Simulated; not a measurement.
# Atoms in CO₂

CO₂, tetragonal, space group I4̄2d (No. 122), a = 3.918 Å and c = 5.936 Å. The picture shows the structure after relaxing cell and atoms with PBEsol.

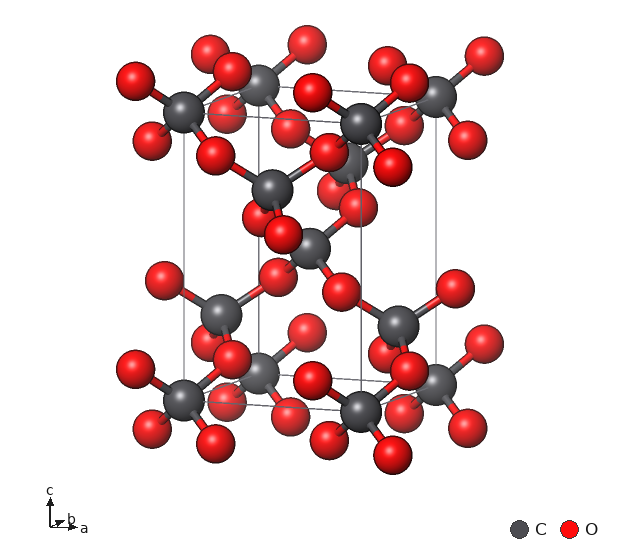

The frame is the conventional cell. Atoms beyond the cell are drawn where they complete the neighbours of those inside.

Around each C lie four O, at the corners of a tetrahedron, 1.39 Å away. The CO₄ tetrahedra share corners with one another. Each O is bound to two C. The bonds link all atoms into one three-dimensional net.

With 4 formula units in a cell of 91.1 Å³ the density is 3.21 g/cm³.

The run (cell relaxation, PBEsol, CO2, 6 atoms, k-mesh 8×8×8, cutoff 420 eV) took 2.3 s on 8 threads of Arm Neoverse V1, shared host.
